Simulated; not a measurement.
**BH₃O (triplet): PBE, r2SCAN, PBE0 over a scan of the distance B1–H4 along a hydrogen transfer, cc-pVDZ**

How well do these functionals follow the top wave-function level for BH₃O (triplet) over a scan of the distance B1–H4 along a hydrogen transfer?

Program: an electronic-structure code, Gaussian basis. Level of theory: cc-pVDZ, all electrons in the functionals. These are calculated values, not measurements.

Plan: PBE, r2SCAN, PBE0, at 1.110 Å; 1.194 Å; 1.280 Å; 1.366 Å; 1.453 Å; 1.539 Å; 1.626 Å; 1.712 Å; 1.799 Å.

17 further runs of the same task are left out: 8 for a known fault of the program, 1 for a mislabelled method, 8 that didn't finish.

## Step 1: The geometry

The geometry derives from fragments relaxed apart (PBE0/def2-TZVP) and kept rigid, so it is no stationary point. A hydrogen atom is moved between rigid fragments.

5 atoms, charge 0, spin multiplicity 3.

Atoms are counted from 1 here; the program's logs count them from 0.

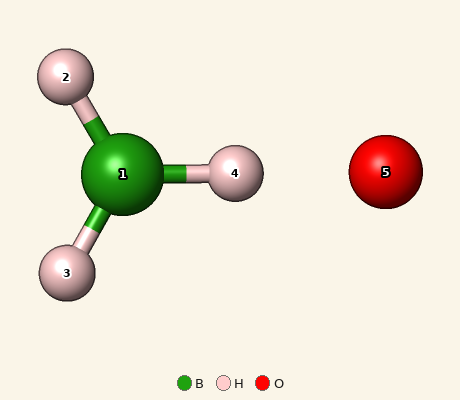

The structure; boron green, hydrogen pink, oxygen red; atoms are numbered from 1 in the order of the file.

As a file:

```
atom    x (Å)    y (Å)   z (Å)
  B1  -1.4957   0.0000  0.0000
  H2  -2.0924   1.0336  0.0000
  H3  -2.0924  -1.0336  0.0000
  H4  -0.3022   0.0000  0.0000
  O5   1.2933   0.0000  0.0000
```

No dispersion term is added.

The geometry shown and the zero of energy belong to the point 1.194 Å. The yardstick, UCCSDT(Q), and other wave-function levels (R restricted, U unrestricted, valence and pair active spaces) come from earlier runs.

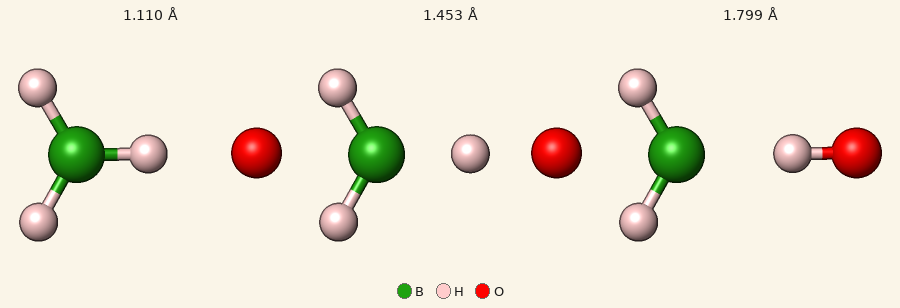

Three points of the scan; sticks are drawn by distance.

## Step 2: PBE, 1.110 Å

Contents of in.yaml:

```yaml
crystal:
  periodic: [false, false, false]
  atoms:
    - {symbol: B, position_ang: [-1.492856, 0.000000, 0.000000]}
    - {symbol: H, position_ang: [-2.089589, 1.033571, 0.000000]}
    - {symbol: H, position_ang: [-2.089589, -1.033571, 0.000000]}
    - {symbol: H, position_ang: [-0.382856, 0.000000, 0.000000]}
    - {symbol: O, position_ang: [1.296144, 0.000000, 0.000000]}
basis:
  gaussian: {orbitals: cc-pVDZ}
magnetization: {spin_polarized: true, initial_magnetization: 2}
hamiltonian: {xc: {name: PBE}}
output: {orbitals: {seedname: orbitals}}
```

On the command line:

```
$ dft run in.yaml --threads 1 --pin off --events-out ev --progress --plain --max-ram 2393MiB
```

Log, shortened:

```text
Functional definition: PBE
  name "PBE"
  cite "Perdew, Burke & Ernzerhof, Phys. Rev. Lett. 77, 3865 (1996) doi:10.1103/PhysRevLett.77.3865"
  parent pbe
[...]
463 factors; their error is unknown
[...]
mean field -2762.48367339 eV, -101.5194025184 hartree, gradient 8.7e-6 eV, S^2 2.003409; 9 other end points of the search recorded, 0 dependent functions left out
reference -2762.48369947 eV, -101.5194034770 hartree; 9, 7 occupied and 34, 36 virtual orbitals, 463 factors
Total energy: -2762.48369947 eV, -101.5194034770 hartree
```

Run time: 4.9 s. Hardware: 1 thread of Arm Neoverse V1, shared host.

From the report: ⟨S²⟩ of the determinant 2.003 (pure triplet: 2.00).

## Step 3: PBE, 1.194 Å

Contents of in.yaml:

```yaml
crystal:
  periodic: [false, false, false]
  atoms:
    - {symbol: B, position_ang: [-1.495676, 0.000000, 0.000000]}
    - {symbol: H, position_ang: [-2.092409, 1.033571, 0.000000]}
    - {symbol: H, position_ang: [-2.092409, -1.033571, 0.000000]}
    - {symbol: H, position_ang: [-0.302211, 0.000000, 0.000000]}
    - {symbol: O, position_ang: [1.293324, 0.000000, 0.000000]}
basis:
  gaussian: {orbitals: cc-pVDZ}
magnetization: {spin_polarized: true, initial_magnetization: 2}
hamiltonian: {xc: {name: PBE}}
output: {orbitals: {seedname: orbitals}}
```

The command is unchanged.

Log, shortened:

```text
Functional definition: PBE
  name "PBE"
  cite "Perdew, Burke & Ernzerhof, Phys. Rev. Lett. 77, 3865 (1996) doi:10.1103/PhysRevLett.77.3865"
  parent pbe
[...]
463 factors; their error is unknown
[...]
mean field -2762.67080868 eV, -101.5262796135 hartree, gradient 6.0e-6 eV, S^2 2.004014; 9 other end points of the search recorded, 0 dependent functions left out
reference -2762.67083466 eV, -101.5262805680 hartree; 9, 7 occupied and 34, 36 virtual orbitals, 463 factors
Total energy: -2762.67083466 eV, -101.5262805680 hartree
```

Run time: 4.6 s. Hardware: 1 thread of Arm Neoverse V1, shared host.

From the report: ⟨S²⟩ of the determinant 2.004 (pure triplet: 2.00).

## Step 4: PBE, 1.280 Å

Contents of in.yaml:

```yaml
crystal:
  periodic: [false, false, false]
  atoms:
    - {symbol: B, position_ang: [-1.498599, 0.000000, 0.000000]}
    - {symbol: H, position_ang: [-2.095333, 1.033571, 0.000000]}
    - {symbol: H, position_ang: [-2.095333, -1.033571, 0.000000]}
    - {symbol: H, position_ang: [-0.218599, 0.000000, 0.000000]}
    - {symbol: O, position_ang: [1.290401, 0.000000, 0.000000]}
basis:
  gaussian: {orbitals: cc-pVDZ}
magnetization: {spin_polarized: true, initial_magnetization: 2}
hamiltonian: {xc: {name: PBE}}
output: {orbitals: {seedname: orbitals}}
```

Launched as before.

Log, shortened:

```text
Functional definition: PBE
  name "PBE"
  cite "Perdew, Burke & Ernzerhof, Phys. Rev. Lett. 77, 3865 (1996) doi:10.1103/PhysRevLett.77.3865"
  parent pbe
[...]
463 factors; their error is unknown
[...]
mean field -2762.71173531 eV, -101.5277836395 hartree, gradient 8.9e-6 eV, S^2 2.004829; 8 other end points of the search recorded, 0 dependent functions left out
reference -2762.71176109 eV, -101.5277845868 hartree; 9, 7 occupied and 34, 36 virtual orbitals, 463 factors
Total energy: -2762.71176109 eV, -101.5277845868 hartree
```

Run time: 6 s. Hardware: 1 thread of Arm Neoverse V1, shared host.

From the report: ⟨S²⟩ of the determinant 2.005 (pure triplet: 2.00).

From 1.194 Å: -0.9 kcal/mol.

## Step 5: PBE, 1.366 Å

Contents of in.yaml:

```yaml
crystal:
  periodic: [false, false, false]
  atoms:
    - {symbol: B, position_ang: [-1.501505, 0.000000, 0.000000]}
    - {symbol: H, position_ang: [-2.098238, 1.033571, 0.000000]}
    - {symbol: H, position_ang: [-2.098238, -1.033571, 0.000000]}
    - {symbol: H, position_ang: [-0.135505, 0.000000, 0.000000]}
    - {symbol: O, position_ang: [1.287495, 0.000000, 0.000000]}
basis:
  gaussian: {orbitals: cc-pVDZ}
magnetization: {spin_polarized: true, initial_magnetization: 2}
hamiltonian: {xc: {name: PBE}}
output: {orbitals: {seedname: orbitals}}
```

The command is unchanged.

Log, shortened:

```text
Functional definition: PBE
  name "PBE"
  cite "Perdew, Burke & Ernzerhof, Phys. Rev. Lett. 77, 3865 (1996) doi:10.1103/PhysRevLett.77.3865"
  parent pbe
[...]
463 factors; their error is unknown
[...]
mean field -2762.67975735 eV, -101.5266084710 hartree, gradient 2.0e-6 eV, S^2 2.005708; 8 other end points of the search recorded, 0 dependent functions left out
reference -2762.67978295 eV, -101.5266094117 hartree; 9, 7 occupied and 34, 36 virtual orbitals, 463 factors
Total energy: -2762.67978295 eV, -101.5266094117 hartree
```

Run time: 6 s. Hardware: 1 thread of Arm Neoverse V1, shared host.

From the report: ⟨S²⟩ of the determinant 2.006 (pure triplet: 2.00).

From 1.194 Å: -0.2 kcal/mol.

## Step 6: PBE, 1.453 Å

Contents of in.yaml:

```yaml
crystal:
  periodic: [false, false, false]
  atoms:
    - {symbol: B, position_ang: [-1.504444, 0.000000, 0.000000]}
    - {symbol: H, position_ang: [-2.101178, 1.033571, 0.000000]}
    - {symbol: H, position_ang: [-2.101178, -1.033571, 0.000000]}
    - {symbol: H, position_ang: [-0.051444, 0.000000, 0.000000]}
    - {symbol: O, position_ang: [1.284556, 0.000000, 0.000000]}
basis:
  gaussian: {orbitals: cc-pVDZ}
magnetization: {spin_polarized: true, initial_magnetization: 2}
hamiltonian: {xc: {name: PBE}}
output: {orbitals: {seedname: orbitals}}
```

The command is unchanged.

Log, shortened:

```text
Functional definition: PBE
  name "PBE"
  cite "Perdew, Burke & Ernzerhof, Phys. Rev. Lett. 77, 3865 (1996) doi:10.1103/PhysRevLett.77.3865"
  parent pbe
[...]
463 factors; their error is unknown
[...]
mean field -2762.63844661 eV, -101.5250903292 hartree, gradient 8.8e-7 eV, S^2 2.006306; 7 other end points of the search recorded, 0 dependent functions left out
reference -2762.63847212 eV, -101.5250912667 hartree; 9, 7 occupied and 34, 36 virtual orbitals, 463 factors
Total energy: -2762.63847212 eV, -101.5250912667 hartree
```

It took 5.5 s on 1 thread of Arm Neoverse V1, shared host.

From the report: ⟨S²⟩ of the determinant 2.006 (pure triplet: 2.00).

From 1.194 Å: +0.7 kcal/mol.

## Step 7: PBE, 1.539 Å

Contents of in.yaml:

```yaml
crystal:
  periodic: [false, false, false]
  atoms:
    - {symbol: B, position_ang: [-1.507350, 0.000000, 0.000000]}
    - {symbol: H, position_ang: [-2.104083, 1.033571, 0.000000]}
    - {symbol: H, position_ang: [-2.104083, -1.033571, 0.000000]}
    - {symbol: H, position_ang: [0.031650, 0.000000, 0.000000]}
    - {symbol: O, position_ang: [1.281650, 0.000000, 0.000000]}
basis:
  gaussian: {orbitals: cc-pVDZ}
magnetization: {spin_polarized: true, initial_magnetization: 2}
hamiltonian: {xc: {name: PBE}}
output: {orbitals: {seedname: orbitals}}
```

Same command.

Log, shortened:

```text
Functional definition: PBE
  name "PBE"
  cite "Perdew, Burke & Ernzerhof, Phys. Rev. Lett. 77, 3865 (1996) doi:10.1103/PhysRevLett.77.3865"
  parent pbe
[...]
463 factors; their error is unknown
[...]
mean field -2762.63115665 eV, -101.5248224283 hartree, gradient 1.5e-6 eV, S^2 2.006174; 7 other end points of the search recorded, 0 dependent functions left out
reference -2762.63118219 eV, -101.5248233667 hartree; 9, 7 occupied and 34, 36 virtual orbitals, 463 factors
Total energy: -2762.63118219 eV, -101.5248233667 hartree
```

It took 5.5 s on 1 thread of Arm Neoverse V1, shared host.

From the report: ⟨S²⟩ of the determinant 2.006 (pure triplet: 2.00).

From 1.194 Å: +0.9 kcal/mol.

## Step 8: PBE, 1.626 Å

Contents of in.yaml:

```yaml
crystal:
  periodic: [false, false, false]
  atoms:
    - {symbol: B, position_ang: [-1.510289, 0.000000, 0.000000]}
    - {symbol: H, position_ang: [-2.107022, 1.033571, 0.000000]}
    - {symbol: H, position_ang: [-2.107022, -1.033571, 0.000000]}
    - {symbol: H, position_ang: [0.115711, 0.000000, 0.000000]}
    - {symbol: O, position_ang: [1.278711, 0.000000, 0.000000]}
basis:
  gaussian: {orbitals: cc-pVDZ}
magnetization: {spin_polarized: true, initial_magnetization: 2}
hamiltonian: {xc: {name: PBE}}
output: {orbitals: {seedname: orbitals}}
```

Same command.

Log, shortened:

```text
Functional definition: PBE
  name "PBE"
  cite "Perdew, Burke & Ernzerhof, Phys. Rev. Lett. 77, 3865 (1996) doi:10.1103/PhysRevLett.77.3865"
  parent pbe
[...]
463 factors; their error is unknown
[...]
mean field -2762.66740754 eV, -101.5261546237 hartree, gradient 6.4e-7 eV, S^2 2.005293; 10 other end points of the search recorded, 0 dependent functions left out
reference -2762.66743316 eV, -101.5261555653 hartree; 9, 7 occupied and 34, 36 virtual orbitals, 463 factors
Total energy: -2762.66743316 eV, -101.5261555653 hartree
```

It took 6.5 s on 1 thread of Arm Neoverse V1, shared host.

From the report: ⟨S²⟩ of the determinant 2.005 (pure triplet: 2.00).

From 1.194 Å: +0.1 kcal/mol.

## Step 9: PBE, 1.712 Å

Contents of in.yaml:

```yaml
crystal:
  periodic: [false, false, false]
  atoms:
    - {symbol: B, position_ang: [-1.513194, 0.000000, 0.000000]}
    - {symbol: H, position_ang: [-2.109928, 1.033571, 0.000000]}
    - {symbol: H, position_ang: [-2.109928, -1.033571, 0.000000]}
    - {symbol: H, position_ang: [0.198806, 0.000000, 0.000000]}
    - {symbol: O, position_ang: [1.275806, 0.000000, 0.000000]}
basis:
  gaussian: {orbitals: cc-pVDZ}
magnetization: {spin_polarized: true, initial_magnetization: 2}
hamiltonian: {xc: {name: PBE}}
output: {orbitals: {seedname: orbitals}}
```

Launched as before.

Log, shortened:

```text
Functional definition: PBE
  name "PBE"
  cite "Perdew, Burke & Ernzerhof, Phys. Rev. Lett. 77, 3865 (1996) doi:10.1103/PhysRevLett.77.3865"
  parent pbe
[...]
463 factors; their error is unknown
[...]
mean field -2762.70880175 eV, -101.5276758329 hartree, gradient 5.3e-7 eV, S^2 2.004208; 10 other end points of the search recorded, 0 dependent functions left out
reference -2762.70882746 eV, -101.5276767777 hartree; 9, 7 occupied and 34, 36 virtual orbitals, 463 factors
Total energy: -2762.70882746 eV, -101.5276767777 hartree
```

Wall time 6.5 s (1 thread of Arm Neoverse V1, shared host).

From the report: ⟨S²⟩ of the determinant 2.004 (pure triplet: 2.00).

From 1.194 Å: -0.9 kcal/mol.

## Step 10: PBE, 1.799 Å

Contents of in.yaml:

```yaml
crystal:
  periodic: [false, false, false]
  atoms:
    - {symbol: B, position_ang: [-1.516134, 0.000000, 0.000000]}
    - {symbol: H, position_ang: [-2.112867, 1.033571, 0.000000]}
    - {symbol: H, position_ang: [-2.112867, -1.033571, 0.000000]}
    - {symbol: H, position_ang: [0.282866, 0.000000, 0.000000]}
    - {symbol: O, position_ang: [1.272866, 0.000000, 0.000000]}
basis:
  gaussian: {orbitals: cc-pVDZ}
magnetization: {spin_polarized: true, initial_magnetization: 2}
hamiltonian: {xc: {name: PBE}}
output: {orbitals: {seedname: orbitals}}
```

Launched as before.

Log, shortened:

```text
Functional definition: PBE
  name "PBE"
  cite "Perdew, Burke & Ernzerhof, Phys. Rev. Lett. 77, 3865 (1996) doi:10.1103/PhysRevLett.77.3865"
  parent pbe
[...]
463 factors; their error is unknown
[...]
mean field -2762.65819095 eV, -101.5258159203 hartree, gradient 1.5e-6 eV, S^2 2.003376; 7 other end points of the search recorded, 0 dependent functions left out
reference -2762.65821670 eV, -101.5258168666 hartree; 9, 7 occupied and 34, 36 virtual orbitals, 463 factors
Total energy: -2762.65821670 eV, -101.5258168666 hartree
```

Wall time 5.5 s (1 thread of Arm Neoverse V1, shared host).

From the report: ⟨S²⟩ of the determinant 2.003 (pure triplet: 2.00).

From 1.194 Å: +0.3 kcal/mol.

## Step 11: r2SCAN, 1.110 Å

Contents of in.yaml:

```yaml
crystal:
  periodic: [false, false, false]
  atoms:
    - {symbol: B, position_ang: [-1.492856, 0.000000, 0.000000]}
    - {symbol: H, position_ang: [-2.089589, 1.033571, 0.000000]}
    - {symbol: H, position_ang: [-2.089589, -1.033571, 0.000000]}
    - {symbol: H, position_ang: [-0.382856, 0.000000, 0.000000]}
    - {symbol: O, position_ang: [1.296144, 0.000000, 0.000000]}
basis:
  gaussian: {orbitals: cc-pVDZ}
magnetization: {spin_polarized: true, initial_magnetization: 2}
hamiltonian: {xc: {name: r2SCAN}}
```

Same command.

Log, shortened:

```text
Functional definition: r2SCAN
  name "r2SCAN"
  cite "Furness, Kaplan, Ning, Perdew & Sun, J. Phys. Chem. Lett. 11, 8208 (2020) doi:10.1021/acs.jpclett.0c02405"
  cite "Furness, Kaplan, Ning, Perdew & Sun, J. Phys. Chem. Lett. 11, 9248 (2020) doi:10.1021/acs.jpclett.0c03077"
  parent r2scan
[...]
463 factors; their error is unknown
[...]
mean field -2764.71056857 eV, -101.6012394068 hartree, gradient 9.9e-6 eV, S^2 2.005345; 2 other end points of the search recorded, 0 dependent functions left out
reference -2764.71057642 eV, -101.6012396952 hartree; 9, 7 occupied and 34, 36 virtual orbitals, 463 factors
Total energy: -2764.71057642 eV, -101.6012396952 hartree
```

Wall time 4.9 s (1 thread of Arm Neoverse V1, shared host).

From the report: ⟨S²⟩ of the determinant 2.005 (pure triplet: 2.00).

## Step 12: r2SCAN, 1.194 Å

Contents of in.yaml:

```yaml
crystal:
  periodic: [false, false, false]
  atoms:
    - {symbol: B, position_ang: [-1.495676, 0.000000, 0.000000]}
    - {symbol: H, position_ang: [-2.092409, 1.033571, 0.000000]}
    - {symbol: H, position_ang: [-2.092409, -1.033571, 0.000000]}
    - {symbol: H, position_ang: [-0.302211, 0.000000, 0.000000]}
    - {symbol: O, position_ang: [1.293324, 0.000000, 0.000000]}
basis:
  gaussian: {orbitals: cc-pVDZ}
magnetization: {spin_polarized: true, initial_magnetization: 2}
hamiltonian: {xc: {name: r2SCAN}}
output: {forces: true}
```

Launched as before.

Log:

```text
Functional definition: r2SCAN
  name "r2SCAN"
  cite "Furness, Kaplan, Ning, Perdew & Sun, J. Phys. Chem. Lett. 11, 8208 (2020) doi:10.1021/acs.jpclett.0c02405"
  cite "Furness, Kaplan, Ning, Perdew & Sun, J. Phys. Chem. Lett. 11, 9248 (2020) doi:10.1021/acs.jpclett.0c03077"
  parent r2scan
  parameter k0 = 0.174
  parameter k1 = 0.065
  parameter a1 = 4.9479
  exchange = r2scan_x(k0 = k0, k1 = k1, a1 = a1)
  correlation = r2scan_c
463 factors; their error is unknown
mean field evaluation 1: about -2764.1678 eV, gradient 1.0e1 eV
mean field evaluation 2: about -2764.6326 eV, gradient 5.9e0 eV
mean field evaluation 4: about -2764.8793 eV, gradient 1.1e0 eV
mean field evaluation 8: about -2764.8610 eV, gradient 5.6e-2 eV
mean field evaluation 16: about -2764.8610 eV, gradient 3.0e-5 eV
mean field evaluation 32: about -2764.7431 eV, gradient 1.2e0 eV
mean field -2764.86097405 eV, -101.6067667063 hartree, gradient 9.0e-6 eV, S^2 2.006528; 2 other end points of the search recorded, 0 dependent functions left out
the calculation of the forces begins
reference -2764.86098188 eV, -101.6067669941 hartree; 9, 7 occupied and 34, 36 virtual orbitals, 463 factors
Total energy: -2764.86098188 eV, -101.6067669941 hartree
Atom 0 at    -1.495676     0.000000     0.000000 Å, force    -0.960685     0.000000    -0.000000 eV/Å
Atom 1 at    -2.092409     1.033571     0.000000 Å, force    -0.008399     0.296519     0.000000 eV/Å
Atom 2 at    -2.092409    -1.033571     0.000000 Å, force    -0.008399    -0.296519     0.000000 eV/Å
Atom 3 at    -0.302211     0.000000     0.000000 Å, force     0.776502    -0.000000     0.000000 eV/Å
Atom 4 at     1.293324     0.000000     0.000000 Å, force     0.200981    -0.000000    -0.000000 eV/Å
Dipole moment:    -0.219792     0.000000    -0.000000 e Å
```

It took 4.8 s on 1 thread of Arm Neoverse V1, shared host.

From the report: ⟨S²⟩ of the determinant 2.007 (pure triplet: 2.00).

## Step 13: r2SCAN, 1.280 Å

Contents of in.yaml:

```yaml
crystal:
  periodic: [false, false, false]
  atoms:
    - {symbol: B, position_ang: [-1.498599, 0.000000, 0.000000]}
    - {symbol: H, position_ang: [-2.095333, 1.033571, 0.000000]}
    - {symbol: H, position_ang: [-2.095333, -1.033571, 0.000000]}
    - {symbol: H, position_ang: [-0.218599, 0.000000, 0.000000]}
    - {symbol: O, position_ang: [1.290401, 0.000000, 0.000000]}
basis:
  gaussian: {orbitals: cc-pVDZ}
magnetization: {spin_polarized: true, initial_magnetization: 2}
hamiltonian: {xc: {name: r2SCAN}}
```

Same command.

Log, shortened:

```text
Functional definition: r2SCAN
  name "r2SCAN"
  cite "Furness, Kaplan, Ning, Perdew & Sun, J. Phys. Chem. Lett. 11, 8208 (2020) doi:10.1021/acs.jpclett.0c02405"
  cite "Furness, Kaplan, Ning, Perdew & Sun, J. Phys. Chem. Lett. 11, 9248 (2020) doi:10.1021/acs.jpclett.0c03077"
  parent r2scan
[...]
463 factors; their error is unknown
[...]
mean field -2764.86864636 eV, -101.6070486583 hartree, gradient 1.8e-6 eV, S^2 2.008273; 3 other end points of the search recorded, 0 dependent functions left out
reference -2764.86865417 eV, -101.6070489456 hartree; 9, 7 occupied and 34, 36 virtual orbitals, 463 factors
Total energy: -2764.86865417 eV, -101.6070489456 hartree
```

Wall time 4.5 s (1 thread of Arm Neoverse V1, shared host).

From the report: ⟨S²⟩ of the determinant 2.008 (pure triplet: 2.00).

From 1.194 Å: -0.2 kcal/mol.

## Step 14: r2SCAN, 1.366 Å

Contents of in.yaml:

```yaml
crystal:
  periodic: [false, false, false]
  atoms:
    - {symbol: B, position_ang: [-1.501505, 0.000000, 0.000000]}
    - {symbol: H, position_ang: [-2.098238, 1.033571, 0.000000]}
    - {symbol: H, position_ang: [-2.098238, -1.033571, 0.000000]}
    - {symbol: H, position_ang: [-0.135505, 0.000000, 0.000000]}
    - {symbol: O, position_ang: [1.287495, 0.000000, 0.000000]}
basis:
  gaussian: {orbitals: cc-pVDZ}
magnetization: {spin_polarized: true, initial_magnetization: 2}
hamiltonian: {xc: {name: r2SCAN}}
output: {forces: true}
```

Same command.

Log:

```text
Functional definition: r2SCAN
  name "r2SCAN"
  cite "Furness, Kaplan, Ning, Perdew & Sun, J. Phys. Chem. Lett. 11, 8208 (2020) doi:10.1021/acs.jpclett.0c02405"
  cite "Furness, Kaplan, Ning, Perdew & Sun, J. Phys. Chem. Lett. 11, 9248 (2020) doi:10.1021/acs.jpclett.0c03077"
  parent r2scan
  parameter k0 = 0.174
  parameter k1 = 0.065
  parameter a1 = 4.9479
  exchange = r2scan_x(k0 = k0, k1 = k1, a1 = a1)
  correlation = r2scan_c
463 factors; their error is unknown
mean field evaluation 1: about -2764.1425 eV, gradient 1.1e1 eV
mean field evaluation 2: about -2764.3527 eV, gradient 1.1e1 eV
mean field evaluation 4: about -2764.8236 eV, gradient 1.3e0 eV
mean field evaluation 8: about -2764.8109 eV, gradient 8.5e-2 eV
mean field evaluation 16: about -2764.8110 eV, gradient 3.8e-5 eV
mean field evaluation 32: about -2764.8080 eV, gradient 1.8e-3 eV
mean field -2764.81099188 eV, -101.6049298953 hartree, gradient 4.5e-9 eV, S^2 2.010329; 2 other end points of the search recorded, 0 dependent functions left out
the calculation of the forces begins
reference -2764.81099969 eV, -101.6049301824 hartree; 9, 7 occupied and 34, 36 virtual orbitals, 463 factors
Total energy: -2764.81099969 eV, -101.6049301824 hartree
Atom 0 at    -1.501505     0.000000     0.000000 Å, force     0.888486     0.000000     0.000000 eV/Å
Atom 1 at    -2.098238     1.033571     0.000000 Å, force     0.118970     0.360531     0.000000 eV/Å
Atom 2 at    -2.098238    -1.033571     0.000000 Å, force     0.118970    -0.360531     0.000000 eV/Å
Atom 3 at    -0.135505     0.000000     0.000000 Å, force    -0.778984     0.000000    -0.000000 eV/Å
Atom 4 at     1.287495     0.000000     0.000000 Å, force    -0.347442    -0.000000    -0.000000 eV/Å
Dipole moment:    -0.358236     0.000000    -0.000000 e Å
```

Run time: 6.5 s. Hardware: 1 thread of Arm Neoverse V1, shared host.

From the report: ⟨S²⟩ of the determinant 2.010 (pure triplet: 2.00).

From 1.194 Å: +1.2 kcal/mol.

(Continued in part 2 of 3.)
